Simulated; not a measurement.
# Pulling apart: apex to apex contact, between Pd (111) faces with pyramids, part 5 of 7

Aim: conductance and force as the electrodes are drawn apart.

The experiment to be reproduced. The histogram of clean palladium break junctions peaks at about 1.8 G0 for a one-atom contact (Csonka et al., Phys. Rev. Lett. (2004), arXiv:cond-mat/0404538).

DFT PBE, plane waves, PAW; relaxation of a junction, electrodes held but for their tips (the session's first sound run).

So far, conductance of the junction (G₀): step 3 (transmission between the leads, displacement 0 Å) 2.15; step 5 (displacement 0.3 Å) 2.04; step 7 (displacement 0.6 Å) 1.51; step 9 (displacement 0.9 Å) 0.724.

## (10) Relaxation of the scattering region, displacement 1.2 Å

This step: DFT PBE, plane waves, PAW; relaxation of a junction, electrodes held but for their tips.

The electrodes are moved to a displacement of 1.2 Å, starting from the last relaxed geometry, with the added length put in thirds behind each tip atom and into one gap between the tips; the free atoms then relax.

The cell differs from the one that the last finished run ended in (c 23.562 → 23.862 Å).

input.yaml reads:

```yaml
crystal:
  lattice:
    - [8.3580021536, 0.0, 0.0]
    - [4.1790010768, 7.2382421899, 0.0]
    - [0.0, 0.0, 23.8617747831]
  atoms:
    - { symbol: Pd, position: [0.722222222, 0.722222222, 0.0] }
    - { symbol: Pd, position: [0.722222222, 0.055555556, 0.0] }
    - { symbol: Pd, position: [0.722222222, 0.388888889, 0.0] }
    - { symbol: Pd, position: [0.055555556, 0.722222222, 0.0] }
    - { symbol: Pd, position: [0.055555556, 0.055555556, 0.0] }
    - { symbol: Pd, position: [0.055555556, 0.388888889, 0.0] }
    - { symbol: Pd, position: [0.388888889, 0.722222222, 0.0] }
    - { symbol: Pd, position: [0.388888889, 0.055555556, 0.0] }
    - { symbol: Pd, position: [0.388888889, 0.388888889, 0.0] }
    - { symbol: Pd, position: [0.833333333, 0.833333333, 0.095330716] }
    - { symbol: Pd, position: [0.833333333, 0.166666667, 0.095330716] }
    - { symbol: Pd, position: [0.833333333, 0.5, 0.095330716] }
    - { symbol: Pd, position: [0.166666667, 0.833333333, 0.095330716] }
    - { symbol: Pd, position: [0.166666667, 0.166666667, 0.095330716] }
    - { symbol: Pd, position: [0.166666667, 0.5, 0.095330716] }
    - { symbol: Pd, position: [0.5, 0.833333333, 0.095330716] }
    - { symbol: Pd, position: [0.5, 0.166666667, 0.095330716] }
    - { symbol: Pd, position: [0.5, 0.5, 0.095330716] }
    - { symbol: Pd, position: [0.944444444, 0.944444444, 0.190661431] }
    - { symbol: Pd, position: [0.944444444, 0.277777778, 0.190661431] }
    - { symbol: Pd, position: [0.944444444, 0.611111111, 0.190661431] }
    - { symbol: Pd, position: [0.277777778, 0.944444444, 0.190661431] }
    - { symbol: Pd, position: [0.277777778, 0.277777778, 0.190661431] }
    - { symbol: Pd, position: [0.277777778, 0.611111111, 0.190661431] }
    - { symbol: Pd, position: [0.611111111, 0.944444444, 0.190661431] }
    - { symbol: Pd, position: [0.611111111, 0.277777778, 0.190661431] }
    - { symbol: Pd, position: [0.611111111, 0.611111111, 0.190661431] }
    - { symbol: Pd, position: [0.388922937, 0.388922937, 0.28108466] }
    - { symbol: Pd, position: [0.722154125, 0.388922937, 0.28108466] }
    - { symbol: Pd, position: [0.388922937, 0.722154125, 0.28108466] }
    - { symbol: Pd, position: [0.5, 0.5, 0.372118997] }
    - { symbol: Pd, position: [0.5, 0.5, 0.532550287] }
    - { symbol: Pd, position: [0.611077063, 0.611077063, 0.623584625] }
    - { symbol: Pd, position: [0.277845875, 0.611077063, 0.623584625] }
    - { symbol: Pd, position: [0.611077063, 0.277845875, 0.623584625] }
    - { symbol: Pd, position: [0.388888889, 0.388888889, 0.714007854] }
    - { symbol: Pd, position: [0.388888889, 0.722222222, 0.714007854] }
    - { symbol: Pd, position: [0.388888889, 0.055555556, 0.714007854] }
    - { symbol: Pd, position: [0.722222222, 0.388888889, 0.714007854] }
    - { symbol: Pd, position: [0.722222222, 0.722222222, 0.714007854] }
    - { symbol: Pd, position: [0.722222222, 0.055555556, 0.714007854] }
    - { symbol: Pd, position: [0.055555556, 0.388888889, 0.714007854] }
    - { symbol: Pd, position: [0.055555556, 0.722222222, 0.714007854] }
    - { symbol: Pd, position: [0.055555556, 0.055555556, 0.714007854] }
    - { symbol: Pd, position: [0.5, 0.5, 0.809338569] }
    - { symbol: Pd, position: [0.5, 0.833333333, 0.809338569] }
    - { symbol: Pd, position: [0.5, 0.166666667, 0.809338569] }
    - { symbol: Pd, position: [0.833333333, 0.5, 0.809338569] }
    - { symbol: Pd, position: [0.833333333, 0.833333333, 0.809338569] }
    - { symbol: Pd, position: [0.833333333, 0.166666667, 0.809338569] }
    - { symbol: Pd, position: [0.166666667, 0.5, 0.809338569] }
    - { symbol: Pd, position: [0.166666667, 0.833333333, 0.809338569] }
    - { symbol: Pd, position: [0.166666667, 0.166666667, 0.809338569] }
    - { symbol: Pd, position: [0.611111111, 0.611111111, 0.904669284] }
    - { symbol: Pd, position: [0.611111111, 0.944444444, 0.904669284] }
    - { symbol: Pd, position: [0.611111111, 0.277777778, 0.904669284] }
    - { symbol: Pd, position: [0.944444444, 0.611111111, 0.904669284] }
    - { symbol: Pd, position: [0.944444444, 0.944444444, 0.904669284] }
    - { symbol: Pd, position: [0.944444444, 0.277777778, 0.904669284] }
    - { symbol: Pd, position: [0.277777778, 0.611111111, 0.904669284] }
    - { symbol: Pd, position: [0.277777778, 0.944444444, 0.904669284] }
    - { symbol: Pd, position: [0.277777778, 0.277777778, 0.904669284] }
kpoints:
  mp_grid: { grid: [2, 2, 1] }
scf:
  occupations: { method: fermi_dirac, width: 0.1 }
hamiltonian:
  xc: pbe
relax:
  constraints:
    - { sites: [0, 1, 2, 3, 4, 5, 6, 7, 8, 9, 10, 11, 12, 13, 14, 15, 16, 17, 18, 19, 20, 21, 22, 23, 24, 25, 26, 35, 36, 37, 38, 39, 40, 41, 42, 43, 44, 45, 46, 47, 48, 49, 50, 51, 52, 53, 54, 55, 56, 57, 58, 59, 60, 61] }
  f_tol: 0.05
  max_steps: 45
```

Command:

```
> dft run input.yaml --threads 16 --pin off --max-ram 61440MiB --backend cuda --events-out ev --progress --plain --runs-dir out --max-vram 78GiB
```

Numbers of over 12 decimals in the logs are rounded to 6 here.

Output:

```text
[...]
Crystal: 62 atoms, lattice volume = 1443.572 Å³
Basis set: ecut = 420 eV, 28171 PW (Γ), exchange–correlation on 120×120×320 points (8 copies of the dense FFT grid, shifted against one another)
Bands: 670, of which v1, the nominal top of the filled ones, is band 558 counted from 1 (557 counted from 0)
Symmetry: 12 space group operations
[...]
k-points: 2 of 4
[...]
- { symbol: Pd, position: [0.388889, 0.722222, 3.3870966839957916e-10] }
    - { symbol: Pd, position: [0.388889, 0.055556, 3.3870966839957916e-10] }
    - { symbol: Pd, position: [0.388889, 0.388889, 3.3870966839957916e-10] }
    - { symbol: Pd, position: [0.833333, 0.833333, 0.095331] }
    - { symbol: Pd, position: [0.833333333, 0.166667, 0.095331] }
[...]
- { symbol: Pd, position: [0.944444, 0.277778, 0.904669] }
    - { symbol: Pd, position: [0.277778, 0.611111, 0.904669] }
    - { symbol: Pd, position: [0.277778, 0.944444, 0.904669] }
    - { symbol: Pd, position: [0.277777778, 0.277778, 0.904669] }
[key lines of the parts left out:]
SCF converged after 4 iterations
```

The job ended after 3.8 s (1 × NVIDIA GB200 with 16 threads of Arm Neoverse V2, shared host; peak memory 1.5 GiB).

The largest force component on a free atom ends at 0.013 eV/Å, under the limit of 0.05. The apex atoms end 4.09 Å apart.

## (11) The open system, displacement 1.2 Å

This step: DFT PBE, plane waves, PAW; transmission of a junction between electrodes.

The transmission is computed for this geometry in the same way.

input.yaml reads:

```yaml
crystal:
  lattice:
    - [8.3580021536, 0.0, 0.0]
    - [4.1790010768, 7.2382421899, 0.0]
    - [0.0, 0.0, 23.8617747831]
  atoms:
    - { symbol: Pd, position: [0.722222222, 0.722222222, 3.0e-10] }
    - { symbol: Pd, position: [0.722222222, 0.055555556, 3.0e-10] }
    - { symbol: Pd, position: [0.722222222, 0.388888889, 3.0e-10] }
    - { symbol: Pd, position: [0.055555556, 0.722222222, 3.0e-10] }
    - { symbol: Pd, position: [0.0555555557, 0.0555555557, 3.0e-10] }
    - { symbol: Pd, position: [0.0555555557, 0.3888888887, 3.0e-10] }
    - { symbol: Pd, position: [0.388888889, 0.722222222, 3.0e-10] }
    - { symbol: Pd, position: [0.3888888887, 0.0555555557, 3.0e-10] }
    - { symbol: Pd, position: [0.388888889, 0.388888889, 3.0e-10] }
    - { symbol: Pd, position: [0.8333333333, 0.8333333333, 0.0953307158] }
    - { symbol: Pd, position: [0.833333333, 0.166666667, 0.0953307158] }
    - { symbol: Pd, position: [0.833333333, 0.5, 0.0953307158] }
    - { symbol: Pd, position: [0.166666667, 0.833333333, 0.0953307158] }
    - { symbol: Pd, position: [0.1666666667, 0.1666666667, 0.0953307158] }
    - { symbol: Pd, position: [0.166666667, 0.5, 0.0953307158] }
    - { symbol: Pd, position: [0.5, 0.833333333, 0.0953307158] }
    - { symbol: Pd, position: [0.5, 0.166666667, 0.0953307158] }
    - { symbol: Pd, position: [0.5, 0.5, 0.0953307158] }
    - { symbol: Pd, position: [0.9444444443, 0.9444444443, 0.1906614308] }
    - { symbol: Pd, position: [0.944444444, 0.277777778, 0.1906614308] }
    - { symbol: Pd, position: [0.9444444443, 0.6111111113, 0.1906614308] }
    - { symbol: Pd, position: [0.277777778, 0.944444444, 0.1906614308] }
    - { symbol: Pd, position: [0.277777778, 0.277777778, 0.1906614308] }
    - { symbol: Pd, position: [0.277777778, 0.611111111, 0.1906614308] }
    - { symbol: Pd, position: [0.6111111113, 0.9444444443, 0.1906614308] }
    - { symbol: Pd, position: [0.611111111, 0.277777778, 0.1906614308] }
    - { symbol: Pd, position: [0.611111111, 0.611111111, 0.1906614308] }
    - { symbol: Pd, position: [0.3884576259, 0.3884576259, 0.2808096396] }
    - { symbol: Pd, position: [0.7230847482, 0.3884576259, 0.2808096396] }
    - { symbol: Pd, position: [0.3884576259, 0.7230847482, 0.2808096396] }
    - { symbol: Pd, position: [0.5, 0.5, 0.3666909843] }
    - { symbol: Pd, position: [0.5, 0.5, 0.5379783004] }
    - { symbol: Pd, position: [0.6115423741, 0.6115423741, 0.6238596451] }
    - { symbol: Pd, position: [0.2769152518, 0.6115423741, 0.6238596451] }
    - { symbol: Pd, position: [0.6115423741, 0.2769152518, 0.6238596451] }
    - { symbol: Pd, position: [0.388888889, 0.388888889, 0.7140078538] }
    - { symbol: Pd, position: [0.388888889, 0.722222222, 0.7140078538] }
    - { symbol: Pd, position: [0.3888888887, 0.0555555557, 0.7140078538] }
    - { symbol: Pd, position: [0.722222222, 0.388888889, 0.7140078538] }
    - { symbol: Pd, position: [0.722222222, 0.722222222, 0.7140078538] }
    - { symbol: Pd, position: [0.722222222, 0.055555556, 0.7140078538] }
    - { symbol: Pd, position: [0.0555555557, 0.3888888887, 0.7140078538] }
    - { symbol: Pd, position: [0.055555556, 0.722222222, 0.7140078538] }
    - { symbol: Pd, position: [0.0555555557, 0.0555555557, 0.7140078538] }
    - { symbol: Pd, position: [0.5, 0.5, 0.8093385688] }
    - { symbol: Pd, position: [0.5, 0.833333333, 0.8093385688] }
    - { symbol: Pd, position: [0.5, 0.166666667, 0.8093385688] }
    - { symbol: Pd, position: [0.833333333, 0.5, 0.8093385688] }
    - { symbol: Pd, position: [0.8333333333, 0.8333333333, 0.8093385688] }
    - { symbol: Pd, position: [0.833333333, 0.166666667, 0.8093385688] }
    - { symbol: Pd, position: [0.166666667, 0.5, 0.8093385688] }
    - { symbol: Pd, position: [0.166666667, 0.833333333, 0.8093385688] }
    - { symbol: Pd, position: [0.1666666667, 0.1666666667, 0.8093385688] }
    - { symbol: Pd, position: [0.611111111, 0.611111111, 0.9046692843] }
    - { symbol: Pd, position: [0.6111111113, 0.9444444443, 0.9046692843] }
    - { symbol: Pd, position: [0.611111111, 0.277777778, 0.9046692843] }
    - { symbol: Pd, position: [0.9444444443, 0.6111111113, 0.9046692843] }
    - { symbol: Pd, position: [0.9444444443, 0.9444444443, 0.9046692843] }
    - { symbol: Pd, position: [0.944444444, 0.277777778, 0.9046692843] }
    - { symbol: Pd, position: [0.277777778, 0.611111111, 0.9046692843] }
    - { symbol: Pd, position: [0.277777778, 0.944444444, 0.9046692843] }
    - { symbol: Pd, position: [0.277777778, 0.277777778, 0.9046692843] }
kpoints:
  mp_grid: { grid: [4, 4, 1] }
scf:
  occupations: { method: fermi_dirac, width: 0.1 }
hamiltonian:
  xc: pbe
output:
  transmission:
    leads: [[53, 0]]
    e_range: [-0.42, 0.42]
    de: 0.035
    kmesh: [4, 4]
  write_potential: true
  write_density: true
  volumetric_format: npy
```

Output:

```text
[...]
Crystal: 62 atoms, lattice volume = 1443.572 Å³
Basis set: ecut = 420 eV, 28171 PW (Γ)
Bands: 670, of which v1, the nominal top of the filled ones, is band 558 counted from 1 (557 counted from 0)
Symmetry: 12 space group operations
[...]
k-points: 4 of 16
[...]
transmission: 156 of 156 steps passed
[...]
SCF converged after 14 iterations
[...]
--- Transmission ---
  basis      : 517 plane waves across, 39 finite elements along
  points     : 4, standing for a mesh of 4 x 4
  on the GPU : 4 of these points
[...]
filled         : 45.4 meV over the level at which it is neutral
    channels       : 1.056250e1 a spin
[...]
junction   : crystal 0 to crystal 0, -0.44 to 21.15 Å
    transmission   : 3.541002e-1 a spin
[...]
resistance     : 2.2428e-2 Ω µm² beyond half of each lead's own
```

The job ended after 1.7 min (1 × NVIDIA GB200 with 16 threads; peak memory 6.5 GiB).

Transmission, one spin against energy, zero at the Fermi level:

| energy (eV) | transmission, one spin |
| --- | --- |
| -0.420 | 0.101 |
| -0.315 | 0.160 |
| -0.245 | 0.213 |
| -0.210 | 0.286 |
| -0.140 | 0.256 |
| -0.035 | 0.342 |
| 0.000 | 0.354 |
| 0.035 | 0.325 |
| 0.140 | 0.355 |
| 0.245 | 0.344 |
| 0.315 | 0.343 |
| 0.420 | 0.328 |

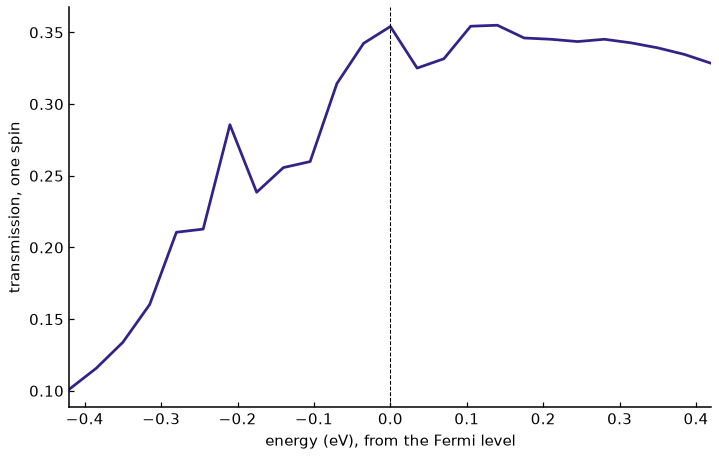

Transmission, one spin against energy.

The conductance is 0.338 G₀. The conductance is 0.47 times that of the last run that gave one. The lead's Hamiltonian steps by 59.1 meV, which the program calls too much for a lead. The largest term of the program's error estimate is 120 %, from band edges of the leads and from resonances.

## (12) Relaxing the junction, displacement 1.5 Å

This step: DFT PBE, plane waves, PAW; relaxation of a junction, electrodes held but for their tips.

The electrodes are moved to a displacement of 1.5 Å, starting from the last relaxed geometry, with the added length put in thirds behind each tip atom and into one gap between the tips; the free atoms then relax.

The cell differs from the one that the last finished run ended in (c 23.862 → 24.162 Å).

input.yaml reads:

```yaml
crystal:
  lattice:
    - [8.3580021536, 0.0, 0.0]
    - [4.1790010768, 7.2382421899, 0.0]
    - [0.0, 0.0, 24.1617747831]
  atoms:
    - { symbol: Pd, position: [0.722222222, 0.722222222, 0.0] }
    - { symbol: Pd, position: [0.722222222, 0.055555556, 0.0] }
    - { symbol: Pd, position: [0.722222222, 0.388888889, 0.0] }
    - { symbol: Pd, position: [0.055555556, 0.722222222, 0.0] }
    - { symbol: Pd, position: [0.055555556, 0.055555556, 0.0] }
    - { symbol: Pd, position: [0.055555556, 0.388888889, 0.0] }
    - { symbol: Pd, position: [0.388888889, 0.722222222, 0.0] }
    - { symbol: Pd, position: [0.388888889, 0.055555556, 0.0] }
    - { symbol: Pd, position: [0.388888889, 0.388888889, 0.0] }
    - { symbol: Pd, position: [0.833333333, 0.833333333, 0.09414706] }
    - { symbol: Pd, position: [0.833333333, 0.166666667, 0.09414706] }
    - { symbol: Pd, position: [0.833333333, 0.5, 0.09414706] }
    - { symbol: Pd, position: [0.166666667, 0.833333333, 0.09414706] }
    - { symbol: Pd, position: [0.166666667, 0.166666667, 0.09414706] }
    - { symbol: Pd, position: [0.166666667, 0.5, 0.09414706] }
    - { symbol: Pd, position: [0.5, 0.833333333, 0.09414706] }
    - { symbol: Pd, position: [0.5, 0.166666667, 0.09414706] }
    - { symbol: Pd, position: [0.5, 0.5, 0.09414706] }
    - { symbol: Pd, position: [0.944444444, 0.944444444, 0.18829412] }
    - { symbol: Pd, position: [0.944444444, 0.277777778, 0.18829412] }
    - { symbol: Pd, position: [0.944444444, 0.611111111, 0.18829412] }
    - { symbol: Pd, position: [0.277777778, 0.944444444, 0.18829412] }
    - { symbol: Pd, position: [0.277777778, 0.277777778, 0.18829412] }
    - { symbol: Pd, position: [0.277777778, 0.611111111, 0.18829412] }
    - { symbol: Pd, position: [0.611111111, 0.944444444, 0.18829412] }
    - { symbol: Pd, position: [0.611111111, 0.277777778, 0.18829412] }
    - { symbol: Pd, position: [0.611111111, 0.611111111, 0.18829412] }
    - { symbol: Pd, position: [0.388457626, 0.388457626, 0.277323021] }
    - { symbol: Pd, position: [0.723084748, 0.388457626, 0.277323021] }
    - { symbol: Pd, position: [0.388457626, 0.723084748, 0.277323021] }
    - { symbol: Pd, position: [0.5, 0.5, 0.366276805] }
    - { symbol: Pd, position: [0.5, 0.5, 0.539576135] }
    - { symbol: Pd, position: [0.611542374, 0.611542374, 0.628529919] }
    - { symbol: Pd, position: [0.276915252, 0.611542374, 0.628529919] }
    - { symbol: Pd, position: [0.611542374, 0.276915252, 0.628529919] }
    - { symbol: Pd, position: [0.388888889, 0.388888889, 0.71755882] }
    - { symbol: Pd, position: [0.388888889, 0.722222222, 0.71755882] }
    - { symbol: Pd, position: [0.388888889, 0.055555556, 0.71755882] }
    - { symbol: Pd, position: [0.722222222, 0.388888889, 0.71755882] }
    - { symbol: Pd, position: [0.722222222, 0.722222222, 0.71755882] }
    - { symbol: Pd, position: [0.722222222, 0.055555556, 0.71755882] }
    - { symbol: Pd, position: [0.055555556, 0.388888889, 0.71755882] }
    - { symbol: Pd, position: [0.055555556, 0.722222222, 0.71755882] }
    - { symbol: Pd, position: [0.055555556, 0.055555556, 0.71755882] }
    - { symbol: Pd, position: [0.5, 0.5, 0.81170588] }
    - { symbol: Pd, position: [0.5, 0.833333333, 0.81170588] }
    - { symbol: Pd, position: [0.5, 0.166666667, 0.81170588] }
    - { symbol: Pd, position: [0.833333333, 0.5, 0.81170588] }
    - { symbol: Pd, position: [0.833333333, 0.833333333, 0.81170588] }
    - { symbol: Pd, position: [0.833333333, 0.166666667, 0.81170588] }
    - { symbol: Pd, position: [0.166666667, 0.5, 0.81170588] }
    - { symbol: Pd, position: [0.166666667, 0.833333333, 0.81170588] }
    - { symbol: Pd, position: [0.166666667, 0.166666667, 0.81170588] }
    - { symbol: Pd, position: [0.611111111, 0.611111111, 0.90585294] }
    - { symbol: Pd, position: [0.611111111, 0.944444444, 0.90585294] }
    - { symbol: Pd, position: [0.611111111, 0.277777778, 0.90585294] }
    - { symbol: Pd, position: [0.944444444, 0.611111111, 0.90585294] }
    - { symbol: Pd, position: [0.944444444, 0.944444444, 0.90585294] }
    - { symbol: Pd, position: [0.944444444, 0.277777778, 0.90585294] }
    - { symbol: Pd, position: [0.277777778, 0.611111111, 0.90585294] }
    - { symbol: Pd, position: [0.277777778, 0.944444444, 0.90585294] }
    - { symbol: Pd, position: [0.277777778, 0.277777778, 0.90585294] }
kpoints:
  mp_grid: { grid: [2, 2, 1] }
scf:
  occupations: { method: fermi_dirac, width: 0.1 }
hamiltonian:
  xc: pbe
relax:
  constraints:
    - { sites: [0, 1, 2, 3, 4, 5, 6, 7, 8, 9, 10, 11, 12, 13, 14, 15, 16, 17, 18, 19, 20, 21, 22, 23, 24, 25, 26, 35, 36, 37, 38, 39, 40, 41, 42, 43, 44, 45, 46, 47, 48, 49, 50, 51, 52, 53, 54, 55, 56, 57, 58, 59, 60, 61] }
  f_tol: 0.05
  max_steps: 45
```

Output:

```text
[...]
Crystal: 62 atoms, lattice volume = 1461.721 Å³
Basis set: ecut = 420 eV, 28389 PW (Γ), exchange–correlation on 120×120×324 points (8 copies of the dense FFT grid, shifted against one another)
Bands: 670, of which v1, the nominal top of the filled ones, is band 558 counted from 1 (557 counted from 0)
Symmetry: 12 space group operations
[...]
k-points: 2 of 4
[...]
- { symbol: Pd, position: [0.722222222, 0.388888889, 0.0] }
    - { symbol: Pd, position: [0.055556, 0.722222222, 0.0] }
    - { symbol: Pd, position: [0.055556, 0.055556, 0.0] }
    - { symbol: Pd, position: [0.055556, 0.388889, 0.0] }
    - { symbol: Pd, position: [0.388888889, 0.722222222, 0.0] }
    - { symbol: Pd, position: [0.388889, 0.055556, 0.0] }
[...]
- { symbol: Pd, position: [0.944444, 0.277777778, 0.905853] }
    - { symbol: Pd, position: [0.277778, 0.611111111, 0.905853] }
    - { symbol: Pd, position: [0.277778, 0.944444, 0.905853] }
    - { symbol: Pd, position: [0.277778, 0.277777778, 0.905853] }
[key lines of the parts left out:]
SCF converged after 4 iterations
```

It took 5.8 s on 1 × NVIDIA GB200 with 16 threads; peak memory 1.6 GiB; 10 s of CPU time.

The largest force component on a free atom ends at 0.015 eV/Å, under the limit of 0.05. The apex atoms end 4.42 Å apart.

(Continued in part 6 of 7.)

[Logs are printed without paths, hosts, clocks, repeated set-up lines and the standing remarks that a program may print on its own settings, such as how far it seeks lower states.]

[Hosts, paths, dates, database ids (printed as entryN), source tags and the programs' standing remarks are cut or masked in the printed files.]
